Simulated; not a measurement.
# CeSiPt3: Hubbard U from linear response

Wanted: U for Ce in CeSiPt3 without fitting to experiment, with its cost and its spread between recipes.

Main program and level: unnamed code; functionals named at each step; plane waves, U on orthogonalised atomic orbitals unless named otherwise, collinear spin, no spin–orbit coupling.

In doubt: a part-filled 4f shell, where there is one, can sit in one of many states, so energies may not be the lowest and differences between runs may mislead; too few empty bands were carried (step 4), so the values of those runs are not to be relied on.

**1. Starting point**

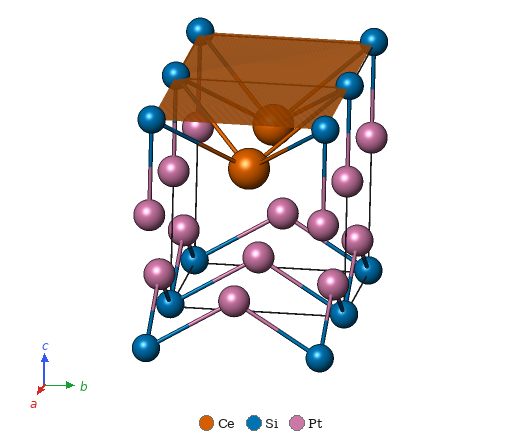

The cell as given, slightly off an axis (cerium orange, silicon blue, platinum pink). 2×1×1 cells are drawn. Some periodic images of atoms are drawn too.

As a file:

```cif
data_structure
_symmetry_space_group_name_H-M 'P4mm'
_symmetry_Int_Tables_number 99
_cell_length_a 4.0768
_cell_length_b 4.0768
_cell_length_c 5.4926
_cell_angle_alpha 90.000
_cell_angle_beta 90.000
_cell_angle_gamma 90.000
_cell_volume 91.29
loop_
_atom_site_label
_atom_site_type_symbol
_atom_site_symmetry_multiplicity
_atom_site_Wyckoff_symbol
_atom_site_fract_x
_atom_site_fract_y
_atom_site_fract_z
_atom_site_occupancy
Ce1 Ce 1 b 0.50000 0.50000 0.72178 1
Si1 Si 1 a 0.00000 0.00000 0.01082 1
Pt1 Pt 2 c 0.50000 0.00000 0.23775 1
Pt2 Pt 1 a 0.00000 0.00000 0.59229 1
```

The cell comes from a database of computed structures, and need not be the one that the compound takes in experiment.

Open 4f shells have many stationary orbital fillings and no spin–orbit coupling acts here, so energy differences of a few meV can stem from the filling and not from the order.

**2. The magnetic state**

The response depends on the magnetic state, so a state is chosen first, with a typed U.

2 starts were run under PBE with U = 6.12 eV on Ce f, ortho-atomic projectors; the lowest per atom is taken, and its run is shown. Energies are taken at zero occupation width.

The input, input.yaml:

```yaml
crystal:
  lattice:
    - [4.07683441, 0.0, 0.0]
    - [0.0, 4.07683441, 0.0]
    - [0.0, 0.0, 5.49257428]
  atoms:
    - { symbol: Ce, position: [0.5, 0.5, 0.7217771], spin: 1.0 }
    - { symbol: Si, position: [0.0, 0.0, 0.01082112] }
    - { symbol: Pt, position: [0.5, 0.0, 0.23775441] }
    - { symbol: Pt, position: [0.0, 0.5, 0.23775441] }
    - { symbol: Pt, position: [0.0, 0.0, 0.59229295] }
magnetization:
  spin_polarized: true
kpoints:
  mp_grid: { grid: [7, 7, 6] }
hamiltonian:
  xc: pbe
  hubbard:
    sites: [{ species: Ce, l: f, u_eff: 6.12 }]
    projectors: ortho-atomic
scf:
  occupations: { method: fermi_dirac, width: 0.1 }
output:
  eigenvalues: true
```

Run with:

```sh
$ dft run input.yaml --threads 4 --pin off --max-ram 8192MiB --backend cpu --events-out ev --progress --plain --runs-dir out
```

Numbers of over 12 decimals in the logs are rounded to 6 here.

The program printed:

```text
band count auto-derived: 45 (N_el = 70.0; filled up to band 35; 43 by the electrons, moments and atoms)
Engine: dft, x86_64-unknown-linux-gnu
Pseudopotentials: kind: paw
Pseudopotential: Ce, paw, valence charge 12, recommended cutoff 420 eV (normal), Ce.paw
Pseudopotential: Si, paw, valence charge 4, recommended cutoff 420 eV (normal), Si.paw
Pseudopotential: Pt, paw, valence charge 18, recommended cutoff 420 eV (normal), Pt.paw
Functional definition: PBE
  parameter kappa = 0.804
  parameter beta = 0.066725
  exchange = pbe_x(kappa = kappa, mu = beta*pi^2/3)
  correlation = pbe_c(beta = beta)
Crystal: 5 atoms, lattice volume = 91.290 Å³
Basis set: ecut = 420 eV, 1811 PW (Γ)
Bands: 51, of which v1, the nominal top of the filled ones, is band 35 counted from 1 (34 counted from 0)
Symmetry: 8 space group operations
Space group: P4mm (ITA 99), of the structure as read, at distance tolerance 4.5e-5 Å
Magnetic group: BNS 99.163 (UNI 823), of the structure as read, at distance tolerance 4.5e-5 Å
k-points: 40 of 294 (time reversal used)
Non-local potential: Ce, projectors of the file, l = 0: 3, l = 1: 2, l = 2: 2, l = 3: 3
Non-local potential: Si, projectors of the file, l = 0: 2, l = 1: 2, l = 2: 2
Non-local potential: Pt, projectors of the file, l = 0: 3, l = 1: 2, l = 2: 2, l = 3: 1
PAW form: soft (Blöchl's): semilocal exchange-correlation on the pseudo side does not see the compensation charge
PAW one-centre angular grid: Ce, 590 points (default); XC on 64 Gauss nodes
PAW one-centre angular grid: Si, 110 points (default); XC on 64 Gauss nodes
[...]
Magnetization: 1.0527 μB (35.5263 up, 34.4737 down)
Absolute magnetization: 1.0857 μB (∫|ρ↑−ρ↓|, with the PAW one-centre terms)
Spin contamination: 0.0913 ħ² per cell (⟨S²⟩ above its minimum at these occupations)
Per-site moments (μB) at R_I (Å): [(0.984853, 1.224791), (-0.000385735, 0.948254), (-0.00113792, 0.985588), (-0.00113792, 0.985588), (-0.000450433, 0.948254)]
Free energy (F): -44784.870135 eV
Harris-Foulkes:  -44784.870135 eV  (|F-HF|=8.69e-9)
Internal energy: -44784.796945 eV  (E = F + TS)
E sigma→0 (E₀):  -44784.833540 eV
Entropy (-TS):   -0.073190 eV (-14.638 meV/atom)
Fermi energy:    18.013566 eV
--- Per-component energies (eV) ---
  E_band       = -610.495768
  E_kinetic    = 2332.403780
  E_local      = -6754.567898  (includes V_loc(G=0)·N_el)
  E_nonlocal   = 584.313773
  E_hartree    = 2637.412265
  E_xc         = -1068.302587
  E_vxc        = -1208.991531  (∫ρ·V_xc dr)
  E_hubbard    = 0.326983  (on-site DFT+U / exact-exchange correction)
  E_vhub       = -2.698790  (the Hubbard potential's part of the band-sum identity)
  E_paw        = -34355.345980  (= ΣΔE_a)
  E_vpaw       = -835.781309  (= ΣTr[D̂ρ^β])
  E_aug_tail   = 0.000641  (compensation charges beyond the density's cutoff)
  E_ewald      = -8161.037922
  E_smearing   = -0.073190  (= −TS)
  E_closure    = 0.000000  (closes the sum)
  Σ components = -44784.870135   (vs F -44784.870135, Δ=0.00e0)
--- Band table (eV; the first three rows and the last of 80) ---
  k-point 0 ↑: bands = [... 31 lower, 16.0982, 16.3353, 16.4570, 17.6225, 18.2588, 18.2588, 19.8665, 21.2874, ... 12 higher]
  k-point 1 ↑: bands = [... 31 lower, 16.0679, 16.3600, 16.9003, 17.6226, 18.5082, 18.5082, 19.8419, 21.1822, ... 12 higher]
  k-point 2 ↑: bands = [... 31 lower, 15.9265, 16.2569, 17.6226, 17.7806, 18.7833, 18.7833, 19.7991, 21.2561, ... 12 higher]
  k-point 39 ↓: bands = [... 31 lower, 16.0482, 16.0631, 17.1745, 17.7980, 17.9574, 18.9423, 19.4017, 21.9445, ... 12 higher]
Occupation matrices written to <dir>
[key lines of the parts left out:]
SCF converged after 17 iterations (9 of them in the search for the orbital order of the open f shells)
```

Run time: 30 s. Hardware: 4 threads of Intel Xeon Platinum 8488C (Sapphire Rapids), shared host; peak memory 0.71 GiB; 1.8 min of CPU time.

```tsv
start	atoms	final state	energy (meV an atom)
parallel +	5	ferromagnetic	0.0
compensated q=(0,1/2,1/2) +−	10	antiferromagnetic	2.7
```

Spin moment in the sphere by atom:

```tsv
atom	spin moment in the sphere (μB)
Ce1	0.985
Si2	0.000
Pt3	-0.001
Pt4	-0.001
Pt5	0.000
```

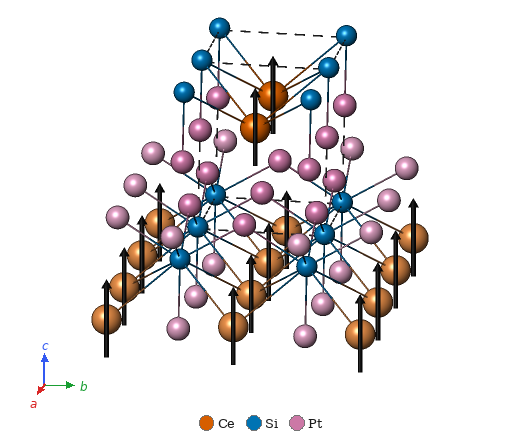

Spin moment in the sphere as arrows, the longest 0.985 μB. Up and down stand for the sign. Arrows give size and sign along the axis of quantisation, drawn up and down the page. 2×1×1 cells are drawn. Some periodic images of atoms are drawn too.

Spin density of the compensated q=(0,1/2,1/2) +− start:

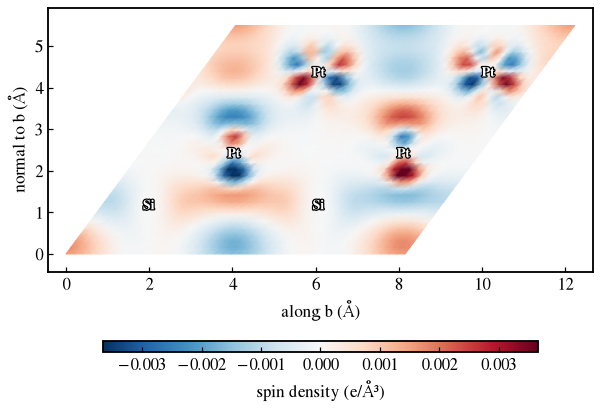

Spin density in the bc plane at fractional x = 0.000, with atoms of Si and Pt within 0.2 Å of it. The map starts off the cell's origin, so that atoms lie inside it.

**3. PBE**

A run without U, to see what the plain functional makes of this start.

input.yaml, the sections that differ from step 2:

```yaml
crystal:
  lattice:
    - [4.07683441, 0.0, 0.0]
    - [0.0, 4.07683441, 0.0]
    - [0.0, 0.0, 5.49257428]
  atoms:
    - { symbol: Ce, position: [0.5, 0.5, 0.7217771], spin: 1.1 }
    - { symbol: Si, position: [0.0, 0.0, 0.01082112] }
    - { symbol: Pt, position: [0.5, 0.0, 0.23775441] }
    - { symbol: Pt, position: [0.0, 0.5, 0.23775441] }
    - { symbol: Pt, position: [0.0, 0.0, 0.59229295] }
kpoints:
  mp_grid: { grid: [8, 8, 6] }
hamiltonian:
  xc: pbe
# magnetization, scf, output: as in step 2
```

The program printed:

```text
[...]
Crystal: 5 atoms, lattice volume = 91.290 Å³
Basis set: ecut = 420 eV, 1811 PW (Γ)
Bands: 45, of which v1, the nominal top of the filled ones, is band 35 counted from 1 (34 counted from 0)
Symmetry: 8 space group operations
[...]
k-points: 60 of 384 (time reversal used)
[...]
Starting moments: Σ|m| = 1.1 μB on 1 of 5 sites
[...]
SCF iter   1: F=—  HF=-44792.876234 eV  |F-HF|=—  |Δ(HF+E_count)|=         —  Δρ=9.08e-2 (↑9.08e-2 ↓9.00e-2)  dr2=3.94e1  dr2_m=4.15e-1  M=0.142 μB ∫|m|=0.261 μB  β_m=0.30  ethr=3.10e-3  ⟨swp⟩=5.0  Hψ=19269  notcnv=0
[...]
SCF iter  15: F=-44785.799336 eV  HF=-44785.799336 eV  |F-HF|=1.86e-9  |Δ(HF+E_count)|=   3.50e-9  Δρ=8.18e-7 (↑8.18e-7 ↓3.82e-7)  dr2=1.91e-9  dr2_m=4.48e-11  M=0.448 μB ∫|m|=0.490 μB  ethr=5.92e-12  ⟨swp⟩=1.6  Hψ=15340  notcnv=0
SCF 1 converged in 15 iterations: F = -44785.799336 eV  dr2 = 1.91e-9
[...]
SCF converged after 15 iterations
Magnetization: 0.4477 μB (35.2239 up, 34.7761 down)
Absolute magnetization: 0.4903 μB (∫|ρ↑−ρ↓|, with the PAW one-centre terms)
[...]
Per-site moments (μB) at R_I (Å): [(0.409728, 1.224791), (0.00024961, 0.948254), (-0.00293351, 0.985588), (-0.00293351, 0.985588), (-0.012770, 0.948254)]
Free energy (F): -44785.799336 eV
[...]
Internal energy: -44785.589860 eV  (E = F + TS)
E sigma→0 (E₀):  -44785.694598 eV
Entropy (-TS):   -0.209476 eV (-41.895 meV/atom)
Fermi energy:    17.924696 eV
[...]
--- Band table (eV; the first three rows and the last of 120) ---
  k-point 0 ↑: bands = [... 31 lower, 16.2813, 16.3069, 17.5568, 17.6758, 17.6758, 18.0338, 18.2548, 18.2548, ... 6 higher]
  k-point 1 ↑: bands = [... 31 lower, 16.2315, 16.8540, 17.5568, 17.8306, 17.8306, 18.0921, 18.2793, 18.2793, ... 6 higher]
  k-point 2 ↑: bands = [... 31 lower, 16.1839, 17.5568, 17.7337, 18.0181, 18.0181, 18.1853, 18.3265, 18.3265, ... 6 higher]
  k-point 59 ↓: bands = [... 31 lower, 16.0086, 16.1160, 17.4890, 17.4890, 17.9476, 18.4120, 18.4120, 18.5870, ... 6 higher]
```

Run time: 16 s. Hardware: 4 threads; peak memory 0.66 GiB.

This step gave:

- magnetization: 0.448 μB
- final state: ferromagnetic
- largest moment: 0.41 μB

**4. PBE, one cell**

The cheapest recipe shifts the site in the one cell.

Changes to input.yaml since step 3:

```diff
@@ -14,5 +14,8 @@
 kpoints:
-  mp_grid: { grid: [8, 8, 6] }
+  mp_grid: { grid: [7, 7, 5] }
 hamiltonian:
   xc: pbe
+  hubbard:
+    sites: [{ species: Ce, l: f, u_eff: linear-response }]
+    projectors: ortho-atomic
 scf:
```

The program printed:

```text
[...]
davidson cushion auto → off  (block headroom 7 ≥ Hubbard manifold empty extent 7; pin scf.eigensolver.cushion to override)
LR-U cycle 1: input U_eff = [0.000] eV
Crystal: 5 atoms, lattice volume = 91.290 Å³
Basis set: ecut = 420 eV, 1811 PW (Γ)
Bands: 43, of which v1, the nominal top of the filled ones, is band 35 counted from 1 (34 counted from 0)
Symmetry: 8 space group operations
[...]
k-points: 30 of 245 (time reversal used)
[...]
Starting moments: Σ|m| = 1.1 μB on 1 of 5 sites
[...]
iter 1 solved again at ethr=5.08e-2 eV; its pass at ethr=1.00e-1 eV (dr2=3.56e1 eV) is discarded
[...]
SCF iter  11: F=—  HF=-44785.796678 eV  |F-HF|=—  |Δ(HF+E_count)|=   3.51e-4  Δρ=1.22e-3 (↑1.16e-3 ↓1.22e-3)  dr2=1.37e-4  dr2_m=1.14e-3  M=0.501 μB ∫|m|=0.545 μB  β_m=0.30  ethr=1.37e-5  ⟨swp⟩=2.6  Hψ=5154  notcnv=0
[...]
spin-set hold released at iteration 11 (site moments contracting): the magnetisation degrees of freedom join the quasi-Newton model from the next iteration; the mixer history was flushed
SCF iter  12: F=—  HF=-44785.797296 eV  |F-HF|=—  |Δ(HF+E_count)|=   6.17e-4  Δρ=1.59e-3 (↑1.59e-3 ↓8.77e-4)  dr2=1.74e-3  dr2_m=1.04e-3  M=0.486 μB ∫|m|=0.530 μB  β_m=0.30  ethr=1.95e-7  ⟨swp⟩=6.4  Hψ=8026  notcnv=0
[...]
SCF iter  27: F=-44785.797984 eV  HF=-44785.797984 eV  |F-HF|=2.91e-11  |Δ(HF+E_count)|=  4.37e-11  Δρ=1.50e-8 (↑1.50e-8 ↓1.04e-8)  dr2=6.09e-13  dr2_m=9.28e-15  M=0.448 μB ∫|m|=0.484 μB  ethr=1.54e-12 (applied; sched 1.00e-12)  ⟨swp⟩=2.0  Hψ=5100  notcnv=0
the highest band holds 3.787e-3 of 1 at k-index 29 (spin ↑), k = (0.4286, 0.4286, 0.4000), over the threshold 1e-3 (by scf.eigensolver.empty_state_threshold) — raise scf.n_extra_bands (try 50 bands in all)
SCF 1 converged in 27 iterations: F = -44785.797984 eV  dr2 = 6.09e-13
[...]
Starting moments: Σ|m| = 1.1 μB on 1 of 5 sites; this step starts from the density that it was given
[...]
SCF 2 converged in 14 iterations: F = -44785.783498 eV  dr2 = 2.20e-13
LR-U cycle 1: largest |computed − input| of the U and V asked for = 5.4821 eV
LR-U result after 1 cycle(s), on one cell, whose images are shifted too, at d_alpha = 0.0125 eV:
  orbit [0]: n₀ = 1.1599, χ₀ = -1.4164 eV⁻¹, χ = -0.1616 eV⁻¹, U = 5.482 eV (written back: yes)
Signs of the perturbation — each orbit's converged response is one sign's alone; on orbit [0], the minus sign is not solved: the plus sign's trace and free energy read its response alike
[...]
spin-set hold released at iteration 15 (site moments' squared step at or under half its running peak, from the soft ceiling on): the magnetisation degrees of freedom join the quasi-Newton model from the next iteration; the mixer history was flushed
[...]
SCF 3 converged in 33 iterations: F = -44783.817104 eV  dr2 = 1.63e-8
Symmetry: 4 space group operations
k-points: 48 of 245 (time reversal used)
[...]
SCF 4 converged in 8 iterations: F = -44784.875685 eV  dr2 = 1.19e-8
[...]
SCF 5 converged in 9 iterations: F = -44784.702157 eV  dr2 = 3.70e-9
[...]
eigensolver tolerance schedule: the retry pair's looser diagonalisation over-reported the residual by 8634.34 of it (diagonalisation noise at 0.73 of the residual, at the tolerance the schedule requests for it); recorded, not acted on — ethr = c·dr2/N_el stays at c = 1.0e-1
[...]
SCF 6 converged in 3 iterations: F = -44784.875685 eV  dr2 = 1.18e-9
Symmetry: 2 space group operations
k-points: 72 of 245 (time reversal used)
[...]
this SCF's setup event announced max_iter 4: a cap that the engine derives, which gives way to 197 iterations because this look along open shells stands lower than the state that it set out from. From here on the SCF can send more iterations than it announced.
[...]
SCF 7 converged in 11 iterations: F = -44784.890212 eV  dr2 = 3.36e-9
[...]
SCF 8 converged in 2 iterations: F = -44784.890212 eV  dr2 = 1.47e-9
Symmetry: 1 space group operations
k-points: 123 of 245 (time reversal used)
[...]
SCF 9 converged in 4 iterations: F = -44784.890212 eV  dr2 = 7.73e-8
an SCF along what the orbitals of the run's state read of its open shells (or to have them read: on a GPU, or by another smearing), with 7 of the crystal's symmetry operations given up (123 k-points in place of 30), reached no lower state that the run goes on to. This is no proof of a minimum
SCF converged after 2 iterations
Stability not told: the SCF's own minimisation came to no verdict on its close; the lowest value that the minimisation read is 1.7e-2 (residual 1.3e-4): no lower mode is shown, and none is ruled out
Magnetization: 1.0607 μB (35.5304 up, 34.4696 down)
Absolute magnetization: 1.0929 μB (∫|ρ↑−ρ↓|, with the PAW one-centre terms)
[...]
Per-site moments (μB) at R_I (Å): [(0.988409, 1.224791), (1.1830879487807489e-5, 0.948254), (-0.00052667, 0.985588), (-0.000526915, 0.985588), (0.000512104, 0.948254)]
Free energy (F): -44784.890212 eV
[...]
Internal energy: -44784.812686 eV  (E = F + TS)
E sigma→0 (E₀):  -44784.851449 eV
Entropy (-TS):   -0.077526 eV (-15.505 meV/atom)
Fermi energy:    18.022145 eV
[...]
--- Band table (eV; the first three rows and the last of 144) ---
  k-point 0 ↑: bands = [... 31 lower, 16.0651, 16.3355, 16.3933, 17.6232, 18.2480, 18.2480, 19.7156, 21.1894, ... 4 higher]
  k-point 1 ↑: bands = [... 31 lower, 15.8820, 16.2858, 17.0958, 17.6232, 18.5741, 18.5741, 19.7178, 21.1172, ... 4 higher]
  k-point 2 ↑: bands = [... 31 lower, 15.6009, 16.2410, 17.6232, 17.9853, 18.8129, 18.8129, 19.7204, 21.1312, ... 4 higher]
  k-point 71 ↓: bands = [... 31 lower, 16.0119, 16.0915, 16.8204, 17.9923, 18.0776, 18.9533, 19.1936, 21.5905, ... 4 higher]
Occupation matrices written to <dir>
```

Run time: 7.2 min. Hardware: 4 threads; peak memory 2.7 GiB; 25 min of CPU time.

The response of each shell:

```tsv
site	electrons	χ₀ (1/eV)	χ (1/eV)	U (eV)
Ce1	1.160	-1.416	-0.1616	5.48
```

For Ce1 the on-site elements alone give 1/χ₀ − 1/χ = 5.48 eV, the inverses of the full matrices 5.48 eV, and the program reports 5.48 eV. The state, moments and gap printed next belong to the closing SCF at this U.

Read from the output:

| Quantity | Value |
| --- | --- |
| magnetization | 1.061 μB |
| final state | ferromagnetic |
| largest moment | 0.988 μB |

U on Ce is 5.48 eV. All images of the site are shifted together here, so the value is not converged.

The run warns that the state on which the response was measured is in doubt.

[end of part 1 of 2]

[Logs and program files are shortened in this print: banners, set-up blocks, solver, clock and traceback lines can be left out without a mark of their own.]

[Logs are printed without paths, hosts, clocks, repeated set-up lines and the standing remarks that a program may print on its own settings, such as how far it seeks lower states.]

[Hosts, paths, dates, database ids (printed as entryN), source tags and the programs' standing remarks are cut or masked in the printed files.]

[Where a cell is said to come from a database of computed structures, the database is the Materials Project.]
